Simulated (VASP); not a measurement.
# Which magnetic order does EuCd2Sb2 take?

Aim: compare collinear orders of EuCd2Sb2. The start is a computed cell from the Materials Project.

Method: PBE, DFT+U (Eu f 6 eV), spin-polarised, from parallel moments; plane waves and PAW (Eu, Cd, Sb), in the first sound run; inputs show where later runs differ, in VASP 6.6.1.

## 1. The starting structure

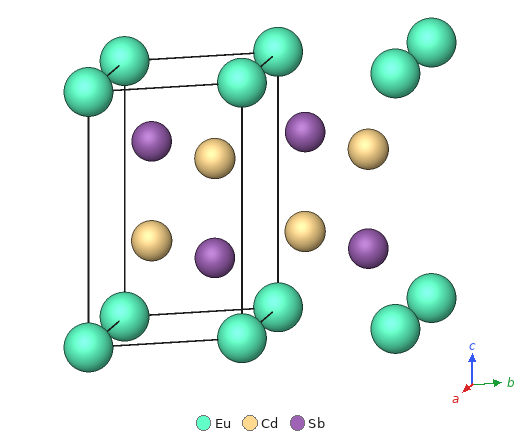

The cell as given, slightly off an axis (europium green, cadmium orange, antimony purple). 1×2×1 cells are drawn. Some periodic images of atoms are drawn too.

## 2. Magnetic order, 5 atoms, start order ferro

Each run starts from other signs of the moments at the same geometry and cutoff; gentle mixing helps it keep them. Any wave vector in a name is a fraction of the reciprocal vectors of the first cell as typed.

Input file INCAR:

```
SYSTEM = EuCd2Sb2
PREC = Accurate
ENCUT = 420
EDIFF = 1E-06
NELM = 150
ISMEAR = -1
SIGMA = 0.15
LREAL = .FALSE.
ALGO = Normal
GGA = PE
NBANDS = 33
ISPIN = 2
MAGMOM = 7 0 0 0 0
LDAU = .TRUE.
LDAUTYPE = 2
LDAUL = 3 -1 -1
LDAUU = 6 0 0
LDAUJ = 0 0 0
LDAUPRINT = 1
LASPH = .TRUE.
LMAXMIX = 6
AMIX = 0.2
BMIX = 1E-04
AMIX_MAG = 0.8
BMIX_MAG = 1E-04
LORBIT = 11
LWAVE = .FALSE.
LCHARG = .TRUE.
KPAR = 4
```

Input file POSCAR:

```
EuCd2Sb2
1.0
    4.7439215846      0.0000000000      0.0000000000
   -2.3719607923      4.1083566058      0.0000000000
    0.0000000000      0.0000000000      7.7045181700
Eu Cd Sb
1 2 2
Direct
    0.0000000000      0.0000000000      0.0000000000
    0.6666666700      0.3333333300      0.3653041900
    0.3333333300      0.6666666700      0.6346958100
    0.6666666700      0.3333333300      0.7544120900
    0.3333333300      0.6666666700      0.2455879100
```

Input file KPOINTS:

```
Automatic mesh
0
Gamma
8 8 6
0 0 0
```

Potentials, in the order of the species: Eu, Cd and Sb (PBE family, release 64).

Command:

```bash
$ mpirun -np 4 vasp_std
```

The program printed:

```text
[banner, memory and clock lines left out]
running    4 mpi-ranks, on    1 nodes
 distrk:  each k-point on    1 cores,    4 groups
 distr:  one band on    1 cores,    1 groups

 POSCAR found type information on POSCAR EuCdSb
 POSCAR found :  3 types and       5 ions
 LDA part: xc-table for (Slater+PW92), standard interpolation
 POSCAR, INCAR and KPOINTS ok, starting setup
 FFT: planning ... GRIDC
 FFT: planning ... GRID_SOFT
 FFT: planning ... GRID
 WAVECAR not read
 entering main loop
       N       E                     dE             d eps       ncg     rms          rms(c)
DAV:   1     0.352373859224E+03    0.35237E+03   -0.18681E+04  9049   0.391E+03
DAV:   2     0.333789350931E+02   -0.31899E+03   -0.28660E+03  9522   0.507E+02
DAV:   3    -0.134783272094E+02   -0.46857E+02   -0.45946E+02  9047   0.153E+02
DAV:   4    -0.177598975674E+02   -0.42816E+01   -0.42615E+01 12061   0.371E+01
DAV:   5    -0.180476820071E+02   -0.28778E+00   -0.28729E+00 12106   0.102E+01    0.325E+01
DAV:   6    -0.230407164255E+02   -0.49930E+01   -0.45994E+00 10552   0.182E+01    0.162E+01
DAV:   7    -0.230686639959E+02   -0.27948E-01   -0.18819E+00 10732   0.281E+01    0.118E+01
DAV:   8    -0.230589977864E+02    0.96662E-02   -0.37112E-01 11719   0.995E+00    0.981E+00
DAV:   9    -0.230647744213E+02   -0.57766E-02   -0.55784E-02 11615   0.267E+00    0.619E+00
DAV:  10    -0.230698490720E+02   -0.50747E-02   -0.66451E-02 10472   0.424E+00    0.412E+00
DAV:  11    -0.230732839092E+02   -0.34348E-02   -0.11186E-02 10032   0.149E+00    0.105E+00
DAV:  12    -0.230721069377E+02    0.11770E-02   -0.48226E-03 11328   0.124E+00    0.644E-01
DAV:  13    -0.230719145610E+02    0.19238E-03   -0.13230E-03  9006   0.192E-01    0.280E-01
DAV:  14    -0.230718817174E+02    0.32844E-04   -0.38887E-04 11464   0.163E-01    0.322E-01
DAV:  15    -0.230718830332E+02   -0.13158E-05   -0.10303E-04 10384   0.164E-01    0.122E-01
DAV:  16    -0.230718832854E+02   -0.25221E-06   -0.23271E-05 10544   0.489E-02    0.108E-01
DAV:  17    -0.230718828956E+02    0.38976E-06   -0.44915E-06  7384   0.126E-02
   1 F= -.23071883E+02 E0= -.23057555E+02  d E =-.286555E-01  mag=     6.9958
```

Run time: 2.5 min. Hardware: 4 MPI ranks of Intel Xeon Platinum 8375C at 2.90GHz (Ice Lake), shared host; peak memory 1.9 GiB.

Lines that name or quote the potential files are left out of all logs, and their timing lines are given in words.

From OUTCAR (step 2):

```text
ion  position               nearest neighbor table
   1  0.000  0.000  0.000-   4 3.33   5 3.33   5 3.33   4 3.33   4 3.33   5 3.33
   2  0.667  0.333  0.365-   5 2.89   5 2.89   5 2.89   4 3.00   3 3.44   3 3.44   3 3.44
   3  0.333  0.667  0.635-   4 2.89   4 2.89   4 2.89   5 3.00   2 3.44   2 3.44   2 3.44
   4  0.667  0.333  0.754-   3 2.89   3 2.89   3 2.89   2 3.00   1 3.33   1 3.33   1 3.33
   5  0.333  0.667  0.246-   2 2.89   2 2.89   2 2.89   3 3.00   1 3.33   1 3.33   1 3.33

  LATTYP: Found a hexagonal cell.
 ALAT       =     4.7439215846
 C/A-ratio  =     1.6240821086

 Subroutine GETGRP returns: Found 12 space group operations
 (whereof 12 operations were pure point group operations)

The static configuration has the point symmetry D_3d.

 Found     50 irreducible k-points:

   k-points           NKPTS =     50   k-points in BZ     NKDIM =     50   number of bands    NBANDS=     33

   dimension x,y,z NGX =    32 NGY =   32 NGZ =   54
   dimension x,y,z NGXF=    64 NGYF=   64 NGZF=  108

   ENCUT  =  420.0 eV  30.87 Ry    5.56 a.u.   7.93  7.93 12.87*2*pi/ulx,y,z

   NELECT =      51.0000    total number of electrons

 k-points in reciprocal lattice and weights: Automatic mesh
   0.00000000  0.00000000  0.00000000       0.003
   0.12500000  0.00000000  0.00000000       0.016
   0.25000000  0.00000000  0.00000000       0.016
   0.37500000  0.00000000  0.00000000       0.016
   0.50000000  0.00000000  0.00000000       0.008
   0.12500000  0.12500000  0.00000000       0.016
   0.25000000  0.12500000  0.00000000       0.031
   0.37500000  0.12500000  0.00000000       0.031
   0.25000000  0.25000000  0.00000000       0.016
[...]
0.25000000  0.25000000  0.50000000       0.016
   0.37500000  0.25000000  0.50000000       0.016

atom =   1  type =  1  l = 3

 onsite density matrix

spin component  1

  0.9760 -0.0000 -0.0000 -0.0018 -0.0000  0.0000 -0.0000
 -0.0000  0.9761  0.0000 -0.0000  0.0017  0.0000 -0.0000
 -0.0000  0.0000  0.9769 -0.0000  0.0000  0.0017  0.0000
 -0.0018 -0.0000 -0.0000  0.9782 -0.0000 -0.0000 -0.0000
 -0.0000  0.0017  0.0000 -0.0000  0.9769 -0.0000 -0.0000
  0.0000  0.0000  0.0017 -0.0000 -0.0000  0.9761  0.0000
 -0.0000 -0.0000  0.0000 -0.0000 -0.0000  0.0000  0.9786

spin component  2

  0.0009 -0.0000 -0.0000  0.0007 -0.0000 -0.0000 -0.0000
 -0.0000  0.0014 -0.0000 -0.0000 -0.0002 -0.0000  0.0000
 -0.0000 -0.0000  0.0006 -0.0000 -0.0000 -0.0002  0.0000
  0.0007 -0.0000 -0.0000  0.0007  0.0000 -0.0000  0.0000
 -0.0000 -0.0002 -0.0000  0.0000  0.0006  0.0000 -0.0000
 -0.0000 -0.0000 -0.0002 -0.0000  0.0000  0.0014  0.0000
 -0.0000  0.0000  0.0000  0.0000 -0.0000  0.0000  0.0005

 occupancies and eigenvectors

  o =  0.0001  v =  0.0000  0.0000  0.0000  0.0000  0.0000  0.0000  0.0000 -0.6503 -0.0000 -0.0000  0.7597 -0.0000  0.0000 -0.0000      0.0000  0.0000  0.0000  0.0000  0.0000  0.0000  0.0000  0.0000  0.0000  0.0000  0.0000  0.0000  0.0000  0.0000
  o =  0.0005  v =  0.0000  0.0000  0.0000  0.0000  0.0000  0.0000  0.0000 -0.0000  0.0000 -0.0000  0.0000  0.0000 -0.0000  1.0000      0.0000  0.0000  0.0000  0.0000  0.0000  0.0000  0.0000  0.0000  0.0000  0.0000  0.0000  0.0000  0.0000  0.0000
  o =  0.0006  v =  0.0000  0.0000  0.0000  0.0000  0.0000  0.0000  0.0000 -0.0000 -0.0003 -0.9730 -0.0000 -0.0014 -0.2308  0.0000      0.0000  0.0000  0.0000  0.0000  0.0000  0.0000  0.0000  0.0000  0.0000  0.0000  0.0000  0.0000  0.0000  0.0000
  o =  0.0006  v =  0.0000  0.0000  0.0000  0.0000  0.0000  0.0000  0.0000 -0.0000  0.2308 -0.0014 -0.0000  0.9730 -0.0003 -0.0000      0.0000  0.0000  0.0000  0.0000  0.0000  0.0000  0.0000  0.0000  0.0000  0.0000  0.0000  0.0000  0.0000  0.0000
  o =  0.0014  v =  0.0000  0.0000  0.0000  0.0000  0.0000  0.0000  0.0000 -0.0000 -0.0147  0.2308 -0.0000  0.0035 -0.9729 -0.0000      0.0000  0.0000  0.0000  0.0000  0.0000  0.0000  0.0000  0.0000  0.0000  0.0000  0.0000  0.0000  0.0000  0.0000
  o =  0.0014  v =  0.0000  0.0000  0.0000  0.0000  0.0000  0.0000  0.0000 -0.0000  0.9729  0.0035 -0.0000 -0.2308 -0.0147  0.0000      0.0000  0.0000  0.0000  0.0000  0.0000  0.0000  0.0000  0.0000  0.0000  0.0000  0.0000  0.0000  0.0000  0.0000
  o =  0.0015  v =  0.0000  0.0000  0.0000  0.0000  0.0000  0.0000  0.0000  0.7597 -0.0000  0.0000  0.6503  0.0000 -0.0000  0.0000      0.0000  0.0000  0.0000  0.0000  0.0000  0.0000  0.0000  0.0000  0.0000  0.0000  0.0000  0.0000  0.0000  0.0000
  o =  0.9748  v = -0.0000 -0.0000  0.6159 -0.0000  0.0000 -0.7879  0.0000  0.0000  0.0000  0.0000  0.0000  0.0000  0.0000  0.0000      0.0000  0.0000  0.0000  0.0000  0.0000  0.0000  0.0000  0.0000  0.0000  0.0000  0.0000  0.0000  0.0000  0.0000
  o =  0.9748  v =  0.0000  0.7879  0.0000  0.0000 -0.6159 -0.0000 -0.0000  0.0000  0.0000  0.0000  0.0000  0.0000  0.0000  0.0000      0.0000  0.0000  0.0000  0.0000  0.0000  0.0000  0.0000  0.0000  0.0000  0.0000  0.0000  0.0000  0.0000  0.0000
  o =  0.9750  v =  0.8715 -0.0000  0.0000  0.4903  0.0000 -0.0000  0.0000  0.0000  0.0000  0.0000  0.0000  0.0000  0.0000  0.0000      0.0000  0.0000  0.0000  0.0000  0.0000  0.0000  0.0000  0.0000  0.0000  0.0000  0.0000  0.0000  0.0000  0.0000
  o =  0.9782  v = -0.0000 -0.0000  0.7879  0.0000 -0.0000  0.6159 -0.0000  0.0000  0.0000  0.0000  0.0000  0.0000  0.0000  0.0000      0.0000  0.0000  0.0000  0.0000  0.0000  0.0000  0.0000  0.0000  0.0000  0.0000  0.0000  0.0000  0.0000  0.0000
  o =  0.9782  v =  0.0000 -0.6159 -0.0000 -0.0000 -0.7879 -0.0000 -0.0000  0.0000  0.0000  0.0000  0.0000  0.0000  0.0000  0.0000      0.0000  0.0000  0.0000  0.0000  0.0000  0.0000  0.0000  0.0000  0.0000  0.0000  0.0000  0.0000  0.0000  0.0000
  o =  0.9786  v = -0.0000 -0.0000  0.0000  0.0000 -0.0000  0.0000  1.0000  0.0000  0.0000  0.0000  0.0000  0.0000  0.0000  0.0000      0.0000  0.0000  0.0000  0.0000  0.0000  0.0000  0.0000  0.0000  0.0000  0.0000  0.0000  0.0000  0.0000  0.0000
  o =  0.9792  v =  0.4903  0.0000  0.0000 -0.8715  0.0000  0.0000  0.0000  0.0000  0.0000  0.0000  0.0000  0.0000  0.0000  0.0000      0.0000  0.0000  0.0000  0.0000  0.0000  0.0000  0.0000  0.0000  0.0000  0.0000  0.0000  0.0000  0.0000  0.0000

 average (electrostatic) potential at core
       1 -37.4229       2 -38.3024       3 -38.3024       4 -88.3474       5 -88.3474

 E-fermi :   4.0269

 spin component 1
 k-point     1 :       0.0000    0.0000    0.0000
  band No.  band energies     occupation
    ...
     23       2.3894      0.99998
     24       2.4222      0.99998
     25       2.4642      0.99997
     26       2.4642      0.99997
     27       3.8150      0.80425
     28       4.0890      0.39804
     29       4.0890      0.39804
     30       4.2652      0.16959
     31       4.4809      0.04625
     32       5.5591      0.00004
    ...

 k-point     2 :       0.1250    0.0000    0.0000
  band No.  band energies     occupation
    ...
     25       2.3988      0.99998
     26       2.5088      0.99996
     27       2.9222      0.99937
     28       3.6992      0.89887
     29       3.8296      0.78847
     30       4.5962      0.02199
     31       5.1297      0.00064
     32       5.7340      0.00001
     33       6.3183      0.00000

 k-point     3 :       0.2500    0.0000    0.0000
  band No.  band energies     occupation
    ...
     25       2.3958      0.99998
     26       2.4715      0.99997
     27       2.5194      0.99996
     28       3.1043      0.99787
     29       3.1164      0.99770
     30       4.7732      0.00686
     31       5.4987      0.00005
     32       6.2825      0.00000
     33       6.6280      0.00000

 k-point     4 :       0.3750    0.0000    0.0000
  band No.  band energies     occupation
    ...
     25       2.3962      0.99998
     26       2.4110      0.99998
     27       2.5079      0.99996
     28       2.5458      0.99995
     29       2.7003      0.99986
     30       4.3821      0.08566
     31       5.8804      0.00000
     32       6.4015      0.00000
     33       7.0996      0.00000

 k-point     5 :       0.5000    0.0000    0.0000
  band No.  band energies     occupation
    ...
     25       2.3980      0.99998
     26       2.4051      0.99998
     27       2.4472      0.99997
     28       2.4538      0.99997
     29       2.5594      0.99994
     30       4.2024      0.23690
     31       6.1102      0.00000
     32       6.1146      0.00000
     33       7.5232      0.00000

 k-point     6 :       0.1250    0.1250    0.0000
  band No.  band energies     occupation
    ...
     25       2.3997      0.99998
     26       2.4704      0.99997
     27       2.5391      0.99995
     28       2.9612      0.99918
     29       3.6019      0.94446
     30       5.1449      0.00058
     31       5.4517      0.00007
     32       5.8791      0.00000
     33       6.4341      0.00000

  Total        1.0596670      1.0596670      0.8855567      0.0000000      0.0000000      0.0000000
  in kB       11.3065178     11.3065178      9.4487822      0.0000000      0.0000000      0.0000000
  external PRESSURE =      10.6872726 kB  Pullay stress =       0.0000000 kB

  energy-cutoff  :      420.00
  volume of cell :      150.16
      direct lattice vectors                 reciprocal lattice vectors
     4.743921585  0.000000000  0.000000000     0.210796064  0.121703165  0.000000000
    -2.371960792  4.108356606  0.000000000     0.000000000  0.243406329  0.000000000
     0.000000000  0.000000000  7.704518170     0.000000000  0.000000000  0.129793970

 POSITION                                       TOTAL-FORCE (eV/Angst)
 -----------------------------------------------------------------------------------
      0.00000      0.00000      0.00000        -0.000000      0.000000      0.000000
      2.37196      1.36945      2.81449        -0.000000     -0.000000      0.014944
     -0.00000      2.73890      4.89003         0.000000      0.000000     -0.014944
      2.37196      1.36945      5.81238         0.000000      0.000000      0.036129
     -0.00000      2.73890      1.89214         0.000000     -0.000000     -0.036129
 -----------------------------------------------------------------------------------
    total drift:                               -0.000000     -0.000000     -0.000000

  FREE ENERGIE OF THE ION-ELECTRON SYSTEM (eV)
  ---------------------------------------------------
  free  energy   TOTEN  =       -23.0718828956 eV

  energy  without entropy=      -23.0432273474  energy(sigma->0) =      -23.05755512

 total charge
# of ion       s       p       d       f       tot
--------------------------------------------------
    1        2.031   5.762   0.249   6.837  14.880
    2        0.481   0.302   9.512   0.000  10.294
    3        0.481   0.302   9.512   0.000  10.294
    4        1.128   1.359   0.015   0.000   2.502
    5        1.128   1.359   0.015   0.000   2.502
--------------------------------------------------
tot          5.248   9.083  19.303   6.837  40.471

 magnetization (x)
# of ion       s       p       d       f       tot
--------------------------------------------------
    1       -0.014  -0.117   0.050   6.826   6.745
    2       -0.002  -0.004  -0.001   0.000  -0.006
    3       -0.002  -0.004  -0.001   0.000  -0.006
    4       -0.004  -0.019   0.001   0.000  -0.022
    5       -0.004  -0.019   0.001   0.000  -0.022
--------------------------------------------------
tot         -0.025  -0.164   0.051   6.826   6.688

[... 6 further parts left out ...]
```

The cell holds one magnetic atom, so no antiferromagnetic order fits into it.

Numbers from this step:

```
electronic cycles                                 : 17
electrons                                         : 51
free energy (TOTEN)                               : -23.07 eV
energy at zero smearing                           : -23.06 eV
Fermi energy                                      : 4.027 eV
moment of the cell, from the last line of the log : 7 μB
metallic                                          : yes
```

Spin moment in the PAW sphere by atom:

| atom | spin moment in the PAW sphere (μB) |
| --- | --- |
| Eu1 | 6.75 |
| Cd2 | -0.01 |
| Cd3 | -0.01 |
| Sb4 | -0.02 |
| Sb5 | -0.02 |

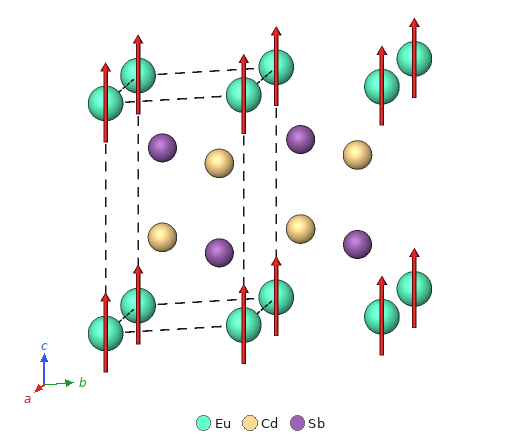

Spin moment in the PAW sphere as arrows, the longest 6.75 μB. Up and down stand for the sign. Arrows give size and sign along the axis of quantisation, drawn up and down the page. 1×2×1 cells are drawn. Some periodic images of atoms are drawn too.

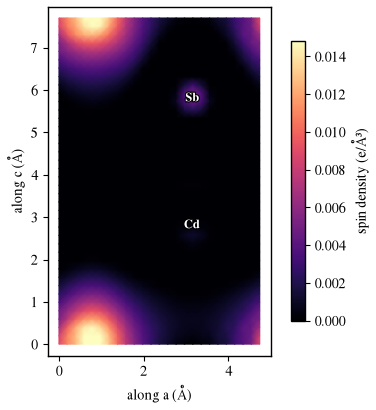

Spin density in the ac plane at fractional y = 0.333, with atoms of Cd and Sb within 0.2 Å of it.

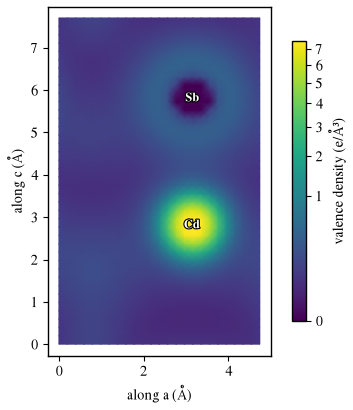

Valence density in the ac plane at fractional y = 0.333, with atoms of Cd and Sb within 0.2 Å of it. It is the smooth field of the valence electrons, not physical close to the nuclei. The colour scale is stretched toward low values.

The largest moment at the end is 6.75 μB, and the moments of the cell sum to 7.00 μB.

(Continued in part 2 of 3.)

[Lines on the potential files, build, host, timing and source positions are cut from VASP's logs without a mark.]

[Logs are printed without paths, hosts, clocks, repeated set-up lines and the standing remarks that a program may print on its own settings, such as how far it seeks lower states.]

[Hosts, paths, dates, database ids (printed as entryN), source tags and the programs' standing remarks are cut or masked in the printed files.]

[Runs that stopped without an error message from VASP are left out.]

[In band tables of VASP the shares of atoms and orbitals are scaled to a sum of 1 inside the atoms' spheres.]
